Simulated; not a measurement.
## Charge state 0 of V_Al in AlN (P6_3mc)

Wanted: the geometry of V_Al at charge 0 in AlN (P6_3mc), and the states that it brings. We take a cell of 72 host atoms with 1 Al taken out.

Program: an electronic-structure code. Level of theory: plane-wave PAW DFT, r2SCAN; relaxation and single points of a defect supercell. Results are calculated unless marked as measured.

## 1. Starting point

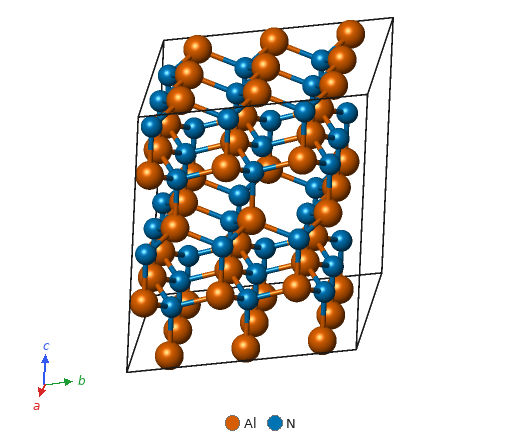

The starting structure, seen slightly off an axis (aluminium orange, nitrogen blue). Some periodic images of atoms are drawn too.

The cell holds 71 atoms: 35 Al and 36 N. Its edges and angles: a = 9.320 Å, b = 9.320 Å, c = 9.956 Å, α = 90.0°, β = 90.0°, γ = 120.0°. It derives from AlN (space group P6_3mc). Nearest the centre at fractional (0.444, 0.556, 0.500): N11 at 1.89 Å, N42 at 1.89 Å, N34 at 1.89 Å, N39 at 1.90 Å, Al9 at 3.07 Å, Al40 at 3.07 Å, Al33 at 3.07 Å, Al13 at 3.07 Å.

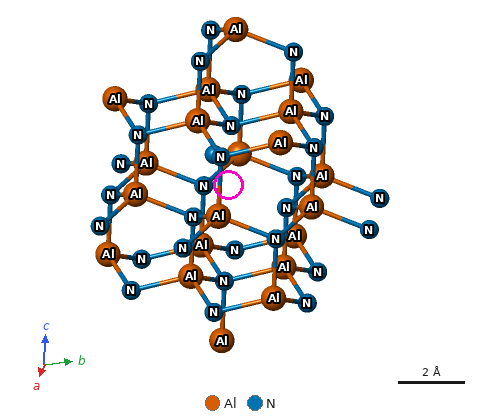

The atoms within 5 Å of the centre. A ring marks the centre wherever it is empty.

As a file:

```xyz
71
Lattice="9.3196 0.0000 0.0000 -4.6598 8.0710 0.0000 0.0000 0.0000 9.9565" Properties=species:S:1:pos:R:3 pbc="T T T"
Al    1.5533    0.8968    2.4852
Al    0.0000    1.7936    4.9743
N     1.5533    0.8968    4.3848
N     0.0000    1.7936    1.8957
Al    1.5533    0.8968    7.4634
Al    0.0000    1.7936    9.9525
N     1.5533    0.8968    9.3631
N     0.0000    1.7936    6.8739
Al    0.0000    3.5871    2.4852
Al   -1.5533    4.4839    4.9743
N     0.0000    3.5871    4.3848
N    -1.5533    4.4839    1.8957
Al    0.0000    3.5871    7.4634
Al   -1.5533    4.4839    9.9525
N     0.0000    3.5871    9.3631
N    -1.5533    4.4839    6.8739
Al   -1.5533    6.2774    2.4852
Al   -3.1065    7.1742    4.9743
N    -1.5533    6.2774    4.3848
N    -3.1065    7.1742    1.8957
Al   -1.5533    6.2774    7.4634
Al   -3.1065    7.1742    9.9525
N    -1.5533    6.2774    9.3631
N    -3.1065    7.1742    6.8739
Al    4.6598    0.8968    2.4852
Al    3.1065    1.7936    4.9743
N     4.6598    0.8968    4.3848
N     3.1065    1.7936    1.8957
Al    4.6598    0.8968    7.4634
Al    3.1065    1.7936    9.9525
N     4.6598    0.8968    9.3631
N     3.1065    1.7936    6.8739
Al    3.1065    3.5871    2.4852
N     3.1065    3.5871    4.3848
N     1.5533    4.4839    1.8957
Al    3.1065    3.5871    7.4634
Al    1.5533    4.4839    9.9525
N     3.1065    3.5871    9.3631
N     1.5533    4.4839    6.8739
Al    1.5533    6.2774    2.4852
Al    0.0000    7.1742    4.9743
N     1.5533    6.2774    4.3848
N     0.0000    7.1742    1.8957
Al    1.5533    6.2774    7.4634
Al    0.0000    7.1742    9.9525
N     1.5533    6.2774    9.3631
N     0.0000    7.1742    6.8739
Al    7.7663    0.8968    2.4852
Al    6.2130    1.7936    4.9743
N     7.7663    0.8968    4.3848
N     6.2130    1.7936    1.8957
Al    7.7663    0.8968    7.4634
Al    6.2130    1.7936    9.9525
N     7.7663    0.8968    9.3631
N     6.2130    1.7936    6.8739
Al    6.2130    3.5871    2.4852
Al    4.6598    4.4839    4.9743
N     6.2130    3.5871    4.3848
N     4.6598    4.4839    1.8957
Al    6.2130    3.5871    7.4634
Al    4.6598    4.4839    9.9525
N     6.2130    3.5871    9.3631
N     4.6598    4.4839    6.8739
Al    4.6598    6.2774    2.4852
Al    3.1065    7.1742    4.9743
N     4.6598    6.2774    4.3848
N     3.1065    7.1742    1.8957
Al    4.6598    6.2774    7.4634
Al    3.1065    7.1742    9.9525
N     4.6598    6.2774    9.3631
N     3.1065    7.1742    6.8739
```

The host's dielectric constants go in as inputs: (4.49, 4.49, 4.72) for the electrons alone, (8.15, 8.15, 9.65) with the ions, computed on the host (DFPT, PBEsol, on the r2SCAN cell), and a cell off the functional's own equilibrium shifts the ionic part.

The cell's shortest repeat is 9.3 Å.

The total moment is held at 1 μB.

## 2. Relaxing the atoms, r2SCAN

Random displacements of about 0.05 Å break the site symmetry at the start, so that the relaxation can reach a distorted minimum if there is one. Forces are taken at one point at (¼, ¼, ¼). The electron count is odd, so at least one spin is unpaired; this run locks the moment at 1 μB.

Input file q0_M1.relax/input.yaml:

```yaml
crystal:
  lattice:
    - [9.31956554, 9.0e-08, 0.0]
    - [-4.65978284, 8.07098046, 0.0]
    - [0.0, 0.0, 9.95647772]
  atoms:
    - { symbol: Al, position: [0.22222222, 0.11111111, 0.24960167] }
    - { symbol: Al, position: [0.11111111, 0.22222222, 0.49960167] }
    - { symbol: "N", position: [0.22222222, 0.11111111, 0.44039833] }
    - { symbol: "N", position: [0.11111111, 0.22222222, 0.19039833] }
    - { symbol: Al, position: [0.22222222, 0.11111111, 0.74960167] }
    - { symbol: Al, position: [0.11111111, 0.22222222, 0.99960167] }
    - { symbol: "N", position: [0.22222222, 0.11111111, 0.94039833] }
    - { symbol: "N", position: [0.11111111, 0.22222222, 0.69039833] }
    - { symbol: Al, position: [0.22222222, 0.44444444, 0.24960167] }
    - { symbol: Al, position: [0.11111111, 0.55555556, 0.49960167] }
    - { symbol: "N", position: [0.22222222, 0.44444444, 0.44039833] }
    - { symbol: "N", position: [0.11111111, 0.55555556, 0.19039833] }
    - { symbol: Al, position: [0.22222222, 0.44444444, 0.74960167] }
    - { symbol: Al, position: [0.11111111, 0.55555556, 0.99960167] }
    - { symbol: "N", position: [0.22222222, 0.44444444, 0.94039833] }
    - { symbol: "N", position: [0.11111111, 0.55555556, 0.69039833] }
    - { symbol: Al, position: [0.22222222, 0.77777778, 0.24960167] }
    - { symbol: Al, position: [0.11111111, 0.88888889, 0.49960167] }
    - { symbol: "N", position: [0.22222222, 0.77777778, 0.44039833] }
    - { symbol: "N", position: [0.11111111, 0.88888889, 0.19039833] }
    - { symbol: Al, position: [0.22222222, 0.77777778, 0.74960167] }
    - { symbol: Al, position: [0.11111111, 0.88888889, 0.99960167] }
    - { symbol: "N", position: [0.22222222, 0.77777778, 0.94039833] }
    - { symbol: "N", position: [0.11111111, 0.88888889, 0.69039833] }
    - { symbol: Al, position: [0.55555556, 0.11111111, 0.24960167] }
    - { symbol: Al, position: [0.44444444, 0.22222222, 0.49960167] }
    - { symbol: "N", position: [0.55555556, 0.11111111, 0.44039833] }
    - { symbol: "N", position: [0.44444444, 0.22222222, 0.19039833] }
    - { symbol: Al, position: [0.55555556, 0.11111111, 0.74960167] }
    - { symbol: Al, position: [0.44444444, 0.22222222, 0.99960167] }
    - { symbol: "N", position: [0.55555556, 0.11111111, 0.94039833] }
    - { symbol: "N", position: [0.44444444, 0.22222222, 0.69039833] }
    - { symbol: Al, position: [0.55555556, 0.44444444, 0.24960167] }
    - { symbol: "N", position: [0.55555556, 0.44444444, 0.44039833] }
    - { symbol: "N", position: [0.44444444, 0.55555556, 0.19039833] }
    - { symbol: Al, position: [0.55555556, 0.44444444, 0.74960167] }
    - { symbol: Al, position: [0.44444444, 0.55555556, 0.99960167] }
    - { symbol: "N", position: [0.55555556, 0.44444444, 0.94039833] }
    - { symbol: "N", position: [0.44444444, 0.55555556, 0.69039833] }
    - { symbol: Al, position: [0.55555556, 0.77777778, 0.24960167] }
    - { symbol: Al, position: [0.44444444, 0.88888889, 0.49960167] }
    - { symbol: "N", position: [0.55555556, 0.77777778, 0.44039833] }
    - { symbol: "N", position: [0.44444444, 0.88888889, 0.19039833] }
    - { symbol: Al, position: [0.55555556, 0.77777778, 0.74960167] }
    - { symbol: Al, position: [0.44444444, 0.88888889, 0.99960167] }
    - { symbol: "N", position: [0.55555556, 0.77777778, 0.94039833] }
    - { symbol: "N", position: [0.44444444, 0.88888889, 0.69039833] }
    - { symbol: Al, position: [0.88888889, 0.11111111, 0.24960167] }
    - { symbol: Al, position: [0.77777778, 0.22222222, 0.49960167] }
    - { symbol: "N", position: [0.88888889, 0.11111111, 0.44039833] }
    - { symbol: "N", position: [0.77777778, 0.22222222, 0.19039833] }
    - { symbol: Al, position: [0.88888889, 0.11111111, 0.74960167] }
    - { symbol: Al, position: [0.77777778, 0.22222222, 0.99960167] }
    - { symbol: "N", position: [0.88888889, 0.11111111, 0.94039833] }
    - { symbol: "N", position: [0.77777778, 0.22222222, 0.69039833] }
    - { symbol: Al, position: [0.88888889, 0.44444444, 0.24960167] }
    - { symbol: Al, position: [0.77777778, 0.55555556, 0.49960167] }
    - { symbol: "N", position: [0.88888889, 0.44444444, 0.44039833] }
    - { symbol: "N", position: [0.77777778, 0.55555556, 0.19039833] }
    - { symbol: Al, position: [0.88888889, 0.44444444, 0.74960167] }
    - { symbol: Al, position: [0.77777778, 0.55555556, 0.99960167] }
    - { symbol: "N", position: [0.88888889, 0.44444444, 0.94039833] }
    - { symbol: "N", position: [0.77777778, 0.55555556, 0.69039833] }
    - { symbol: Al, position: [0.88888889, 0.77777778, 0.24960167] }
    - { symbol: Al, position: [0.77777778, 0.88888889, 0.49960167] }
    - { symbol: "N", position: [0.88888889, 0.77777778, 0.44039833] }
    - { symbol: "N", position: [0.77777778, 0.88888889, 0.19039833] }
    - { symbol: Al, position: [0.88888889, 0.77777778, 0.74960167] }
    - { symbol: Al, position: [0.77777778, 0.88888889, 0.99960167] }
    - { symbol: "N", position: [0.88888889, 0.77777778, 0.94039833] }
    - { symbol: "N", position: [0.77777778, 0.88888889, 0.69039833] }
  host:
    repeats: [3, 3, 2]
    atoms:
      - { symbol: Al, position: [0.66666667, 0.33333333, 0.49920333] }
      - { symbol: Al, position: [0.33333333, 0.66666667, 0.99920333] }
      - { symbol: "N", position: [0.66666667, 0.33333333, 0.88079667] }
      - { symbol: "N", position: [0.33333333, 0.66666667, 0.38079667] }
basis:
  ecutwfc: 500
  xc_grid: 2
hamiltonian:
  xc: r2scan
  pseudopotentials: { kind: paw, paw: { folder: soft_1 } }
kpoints:
  mp_grid: { grid: [1, 1, 1], shift: [0.25, 0.25, 0.25] }
magnetization:
  spin_polarized: true
  initial_magnetization: 1
  spin_locking: { lock_magnetization: hard }
scf:
  occupations: { method: fixed }
  max_iter: 100
output:
  forces: true
  charged_corrections:
    epsilon: [4.49, 4.49, 4.72]
    static_epsilon: [8.15, 8.15, 9.65]
    defect_position: [0.444444, 0.555556, 0.499602]
relax:
  f_tol: 0.02
  max_steps: 80
  random_displacement: { amplitude: 0.05, seed: 5766 }
checkpoint:
  write: "../q0_M1.relax.run"
  compress: false
  write_wavefunctions: true
  write_every: 100000
```

Launch:

```bash
$ dft run input.yaml --threads 4 --pin off --max-ram 15073MiB --backend cpu --events-out ev --progress --plain --runs-dir out
```

Numbers of over 12 decimals in the logs are rounded to 6 here.

Output:

```text
[... repeated set-up lines and file paths are left out, and long positions are rounded to six places ...]
Warning: This run holds its total moment fixed (magnetization.spin_locking.lock_magnetization: hard) and mixes its density by anderson or broyden (scf.mixing.algorithm, typed or taken by auto). [...]
Engine: dft, aarch64-unknown-linux-gnu
Pseudopotentials: kind: paw
Pseudopotential: Al, paw, valence charge 3, recommended cutoff 500 eV (meta_gga), soft_1/Al.paw
Pseudopotential: N, paw, valence charge 5, recommended cutoff 500 eV (meta_gga), soft_1/N.paw
Functional definition: r2SCAN
  parameter k0 = 0.174
  parameter k1 = 0.065
  parameter a1 = 4.9479
  exchange = r2scan_x(k0 = k0, k1 = k1, a1 = a1)
  correlation = r2scan_c
Crystal: 71 atoms, lattice volume = 748.907 Å³
Basis set: ecut = 500 eV, 18913 PW (Γ), exchange–correlation on 144×144×150 points (8 copies of the dense FFT grid, shifted against one another)
Bands: 214, of which v1, the nominal top of the filled ones, is band 143 counted from 1 (142 counted from 0)
Symmetry: 1 space group operations
k-points: 1
Non-local potential: Al, projectors of the file, l = 0: 2, l = 1: 2, l = 2: 1
Non-local potential: N, projectors of the file, l = 0: 2, l = 1: 2, l = 2: 1
PAW form: soft (Blöchl's): semilocal exchange-correlation on the pseudo side does not see the compensation charge
PAW frozen core: Al, regenerated for the run's functional (the file was generated under x = pbe(κ = 0.804, μ = 0.219515), c = pbe(β = 0.066725))
PAW frozen core: N, regenerated for the run's functional (the file was generated under x = pbe(κ = 0.804, μ = 0.219515), c = pbe(β = 0.066725))
PAW one-centre angular grid: Al, 302 points (default); XC on 160 Gauss nodes
PAW one-centre angular grid: N, 302 points (default); XC on 160 Gauss nodes
Initial density: superposition of atomic densities (chi_scale 0.1, normalization cell, long waves kept (reshape's long-wave potential 0.15 eV rms))
Starting moments: Σ|m| = 1 μB on 71 of 71 sites
Initial wavefunctions: pseudopotential atomic-orbital guess
Functional: x = r2scan, c = r2scan; τ floored in thin density (d = 2e-4 eV/Å³)
SCF iter   1: F=—  HF=-32908.048912 eV  |F-HF|=—  |Δ(HF+E_count)|=         —  Δρ=6.74e-2 (↑6.73e-2 ↓6.74e-2)  dr2=1.66e2  dr2_τ=4.71e0  dr2_m=2.07e-1  M=1.000 μB ∫|m|=1.013 μB  β_m=1.20  ethr=3.10e-3  ⟨swp⟩=5.0  Hψ=1386  notcnv=0  defer=136
preconditioner: auto → Resta (q_TF=auto, 2.323 Å⁻¹)  ε∞=3.3  [insulator: Δε(μ)=0.185 eV  Ē_g=15.049 eV  n_scr=144 (ndim 8)  ℏωp=22.9 eV  f_vac=0.000  ε∞_Penn≈3.3]
spin=Collinear: Resta preconditioning applied to the charge; magnetization (m = ρ↑ − ρ↓) channel mixes plain (no charge-response kernel on spin).
SCF iter   2: F=—  HF=-32876.918747 eV  |F-HF|=—  |Δ(HF+E_count)|=    3.11e1  Δρ=3.73e-2 (↑3.73e-2 ↓3.70e-2)  dr2=5.16e1  dr2_τ=5.63e-1  dr2_m=3.25e-2  M=1.000 μB ∫|m|=1.130 μB  β_m=1.20  ethr=3.10e-3  ⟨swp⟩=3.0  Hψ=738  notcnv=0  defer=139  κ⁻¹=1.0e0(r=1)
SCF iter   3: F=—  HF=-32873.494026 eV  |F-HF|=—  |Δ(HF+E_count)|=    3.42e0  Δρ=2.68e-2 (↑2.55e-2 ↓2.68e-2)  dr2=2.44e1  dr2_τ=5.55e-1  dr2_m=6.33e-2  M=1.000 μB ∫|m|=1.241 μB  β_m=1.20  ethr=3.10e-3  ⟨swp⟩=3.0  Hψ=649  notcnv=0  defer=137  κ⁻¹=6.9e-1(r=2)
SCF iter   4: F=—  HF=-32872.583253 eV  |F-HF|=—  |Δ(HF+E_count)|=   9.11e-1  Δρ=1.66e-2 (↑1.66e-2 ↓1.59e-2)  dr2=5.01e0  dr2_τ=5.95e-2  dr2_m=1.14e-1  M=1.000 μB ∫|m|=1.899 μB  β_m=1.20  ethr=3.10e-3  ⟨swp⟩=2.0  Hψ=592  notcnv=0  defer=138  κ⁻¹=2.9e-2(r=3)
SCF iter   5: F=—  HF=-32873.215620 eV  |F-HF|=—  |Δ(HF+E_count)|=   6.32e-1  Δρ=1.31e-2 (↑1.22e-2 ↓1.31e-2)  dr2=2.70e0  dr2_τ=6.94e-2  dr2_m=2.22e-1  M=1.000 μB ∫|m|=2.879 μB  β_m=1.20  ethr=1.76e-3  ⟨swp⟩=2.0  Hψ=591  notcnv=0  defer=137  κ⁻¹=2.4e-2(r=4)
[...]
relax step   6: F+E_penalty+E_count = -32876.28025146 eV  Δ(F+E_penalty+E_count) = -3.437e-3 eV  max|allowed force component| = 1.220e-2 eV/Å  Δτ_max = 0.0202 Å  (9 SCF iters, dr2 threshold 1.30e-6 eV, accepted)
relax step   7: F+E_penalty+E_count = -32876.28025198 eV  Δ(F+E_penalty+E_count) = -5.244e-7 eV  max|allowed force component| = 1.204e-2 eV/Å  Δτ_max = 0.0000 Å  (5 SCF iters, accepted)
NSCF: frozen V_eff on 1 k-points
[...]
SCF 8 converged in 2 iterations: F = -32876.280252 eV  dr2 = 6.64e-9
NSCF: frozen V_eff on 1 k-points
[...]
SCF converged after 2 iterations
Stability not checked: this state was not tested for a lower state beside it, because the mixer in use, unlike msr1, does not test its closes by its own steps (another_mixer; see scf.mixing.algorithm and scf.lower_state_search)
Magnetization: 1.0000 μB (143.0000 up, 142.0000 down)
Absolute magnetization: 3.1748 μB (∫|ρ↑−ρ↓|, with the PAW one-centre terms)
Spin contamination: 0.9880 ħ² per cell (⟨S²⟩ above its minimum at these occupations)
Per-site moments (μB) at R_I (Å): [(-4.621898433197654e-5, 0.777019), (-0.00288347, 0.762003), (0.000241399, 0.774690), [... 68 left out ...]
Free energy (F): -32876.280252 eV
Harris-Foulkes:  -32876.280252 eV  (|F-HF|=3.14e-9)
Internal energy: -32876.280252 eV  (E = F + TS)
E sigma→0 (E₀):  -32876.280252 eV
Fermi energy:    7.123816 (↑ 6.469026, ↓ 7.123816) eV
--- Per-component energies (eV) ---
  E_band       = 327.164489
  E_kinetic    = 5644.546963
  E_local      = -7772.590879  (includes V_loc(G=0)·N_el)
  E_nonlocal   = 1566.105513
  E_hartree    = 2875.649016
  E_xc         = -3426.201098
  E_vxc        = -4204.602887  (∫ρ·V_xc dr)
  E_paw        = -21304.408764  (= ΣΔE_a)
  E_vpaw       = -882.503164  (= ΣTr[D̂ρ^β])
  E_aug_tail   = 0.000341  (compensation charges beyond the density's cutoff)
  E_vtau       = 224.910794  (kinetic-family band-sum trace: ∫τ·v_τ [+ j·A + Jᵃ·Aᵃ] dr)
  E_ewald      = -10456.213228
  E_core_change = -3.168116  (= ΣΔE_core)
  E_smearing   = -0.000000  (= −TS)
  E_closure    = -0.000000  (closes the sum)
  Σ components = -32876.280252   (vs F -32876.280252, Δ=0.00e0)
--- Forces (eV/Å), atoms counted from 1 ---
  atom   1  Al    -0.00290214     0.00126375     0.00021531
  atom   2  Al     0.00260010    -0.01200242     0.00664543
  [... 6 atoms left out ...]
  atom   9  Al    -0.00188510    -0.00135720    -0.00525044
  [... 1 atom left out ...]
  atom  11  N     -0.00283903     0.00002529    -0.00332333
  [... 1 atom left out ...]
  atom  13  Al     0.00473705     0.00646342     0.00703215
  [... 19 atoms left out ...]
  atom  33  Al    -0.00013863    -0.00110692    -0.00254054
  atom  34  N      0.00113594    -0.00069987     0.00036924
  [... 1 atom left out ...]
  atom  36  Al    -0.00892394     0.00686549    -0.00184366
  [... 2 atoms left out ...]
  atom  39  N      0.00080547    -0.00005895    -0.00354902
  atom  40  Al     0.00124677     0.00155904     0.00026637
  [... 1 atom left out ...]
  atom  42  N     -0.00011623     0.00226868    -0.01102642
  [... 1 atom left out ...]
  atom  44  Al     0.00032864    -0.01041997    -0.00313731
  [... 27 atoms left out ...]
  max |Σ_I F_I| component: 2.10e-2 eV/Å
--- Band table (eV) ---
  k-point 0 ↑: bands = ["-9.0293", "-8.7392", "-8.6750", "-8.5756", [... 206 left out ...] "17.5786", "17.6100", "17.6614", "17.7560"]
  k-point 0 ↓: bands = ["-9.0367", "-8.7438", "-8.6835", "-8.5395", [... 206 left out ...] "17.5889", "17.6146", "17.7263", "17.7669"]
--- Relaxed structure (7 steps of the walk, 6 accepted, 0 SCFs on fresh bases) ---
  F+E_penalty+E_count = -32876.28025198 eV   max|allowed force component| = 1.204e-2 eV/Å
  atoms:
    - { symbol: Al, position: [0.221930, 0.110769, 0.249831] }
    - { symbol: Al, position: [0.111397, 0.219975, 0.501808] }
    [... 6 atoms left out ...]
    - { symbol: Al, position: [0.223483, 0.444677, 0.248845] }
    [... 1 atom left out ...]
    - { symbol: N, position: [0.199834, 0.432850, 0.435761] }
    [... 1 atom left out ...]
    - { symbol: Al, position: [0.220074, 0.442760, 0.748119] }
    [... 19 atoms left out ...]
    - { symbol: Al, position: [0.554399, 0.444646, 0.248426] }
    - { symbol: N, position: [0.565295, 0.433074, 0.435586] }
    [... 1 atom left out ...]
    - { symbol: Al, position: [0.555472, 0.442788, 0.748388] }
    [... 2 atoms left out ...]
    - { symbol: N, position: [0.443739, 0.554439, 0.706775] }
    - { symbol: Al, position: [0.555270, 0.777259, 0.244273] }
    [... 1 atom left out ...]
    - { symbol: N, position: [0.570519, 0.808037, 0.432520] }
    [... 1 atom left out ...]
    - { symbol: Al, position: [0.555644, 0.778419, 0.748887] }
    [... 27 atoms left out ...]
```

The job ended after 3.4 min (4 threads of Arm Neoverse V2, shared host; peak memory 2.6 GiB; 13 min of CPU time).

Relaxation path:

```tsv
step	energy less that of the first step (eV)	largest force component (eV/Å)
1	0.0000	2.3529
2	-1.9180	1.1975
3	-2.5804	0.1670
4	-2.5671	0.2861
5	-2.5867	0.1444
6	-2.5901	0.0122
7	-2.5901	0.0120
```

Relaxation step 4 was tried and not accepted.

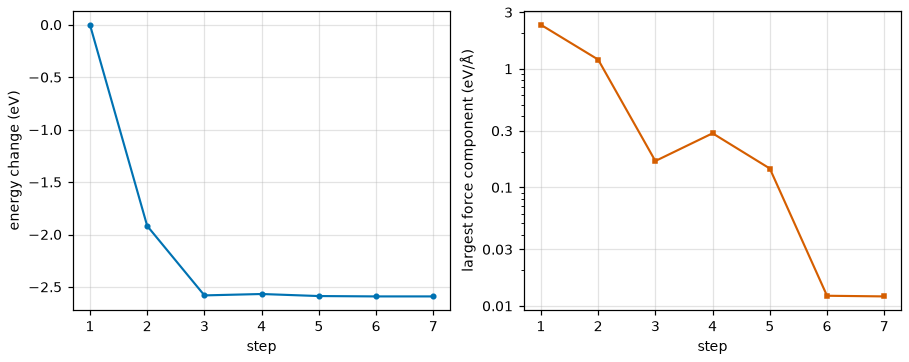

Energy and largest force along the relaxation.

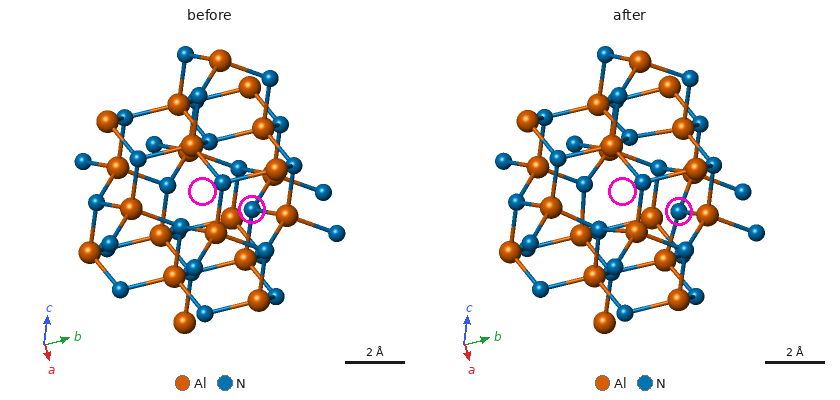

Before and after: the atoms that start within 5 Å of the centre. N42, which moves most, is ringed if it is among them. A ring with no atom in it marks the empty centre.

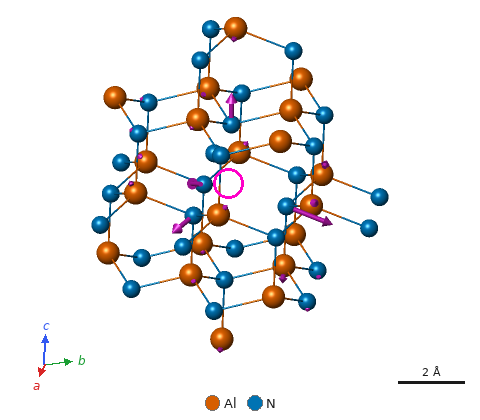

Displacements in the relaxation from the typed sites near the centre, exaggerated, the mean shift taken out; the longest in the cell stands for 0.26 Å. A ring marks the centre wherever it is empty.

The atoms that moved most (Å, from the sites as typed, ahead of the random displacement, the mean shift of all atoms taken out):

```tsv
atom	dx	dy	dz	length
N42	0.000	0.247	-0.082	0.260
N11	-0.153	-0.091	-0.050	0.184
N34	0.146	-0.089	-0.051	0.178
N39	0.001	-0.006	0.160	0.160
Al41	-0.047	0.008	0.031	0.057
Al40	0.002	-0.001	-0.057	0.057
Al65	0.046	0.016	0.028	0.056
Al26	-0.020	-0.017	0.021	0.033
```

The largest force component ends at 0.0120 eV/Å, within the tolerance of 0.02 eV/Å. The energy fell by 2.59 eV, counted from the randomly displaced start.

Neighbours of the ideal centre at the end:

```tsv
atom	distance (Å)
N39	2.063
N34	2.065
N11	2.074
N42	2.144
Al44	3.065
Al36	3.066
Al13	3.066
Al9	3.068
Al33	3.071
N35	3.089
Al40	3.109
Al57	3.109
Al26	3.113
Al10	3.114
Al2	3.116
```

(Continued in part 2 of 2.)

[Logs are printed without paths, hosts, clocks, repeated set-up lines and the standing remarks that a program may print on its own settings, such as how far it seeks lower states.]

[Hosts, paths, dates, database ids (printed as entryN), source tags and the programs' standing remarks are cut or masked in the printed files.]

[A defect's name tells the site on which it was built; relaxed atoms can leave that site.]

[For some hosts the program warned that the k-mesh of the response run may be too coarse for force constants and the static dielectric constant; such warnings are not shown here.]
